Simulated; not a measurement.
# Phonon branches of NaF

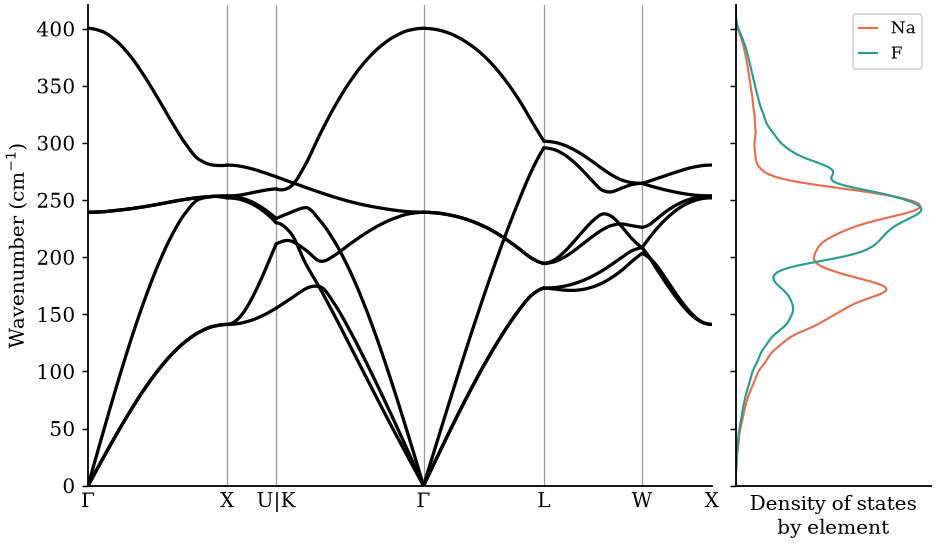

Villiaumite (NaF), cubic, space group Fm3̄m (No. 225); a = 4.629 Å. The plot shows phonons computed with PBEsol from displaced atoms in supercells that cover a 6 × 6 × 6 mesh of wavevectors, at the computed lattice constants. The density of states beside it is slightly smoothed.

The highest frequency on these lines is 400 cm⁻¹, at Γ. Half of the modes lie below 224 cm⁻¹, and the density of states is highest near 243 cm⁻¹. The slopes of the acoustic branches next to Γ give speeds of sound towards X of 3.1 km/s for the two transverse waves and 6.0 km/s for the longitudinal one. With these modes the heat capacity at 300 K is 91 % of the Dulong–Petit value. The LO–TO splitting is included. It puts the highest mode at Γ, approached from X, at 400 cm⁻¹; without it all modes there would lie at 239 cm⁻¹ or below.

Cost of the run (finite-displacement phonons and thermal conductivity, PBEsol, NaF, 2 atoms in the unit cell, k-mesh 6×6×6, cutoff 420 eV, q-mesh 6×6×6, third-order supercell 3×3×3, dense mesh 23×23×23): 7.2 min of wall time on 16 threads of Arm Neoverse N1, shared host.
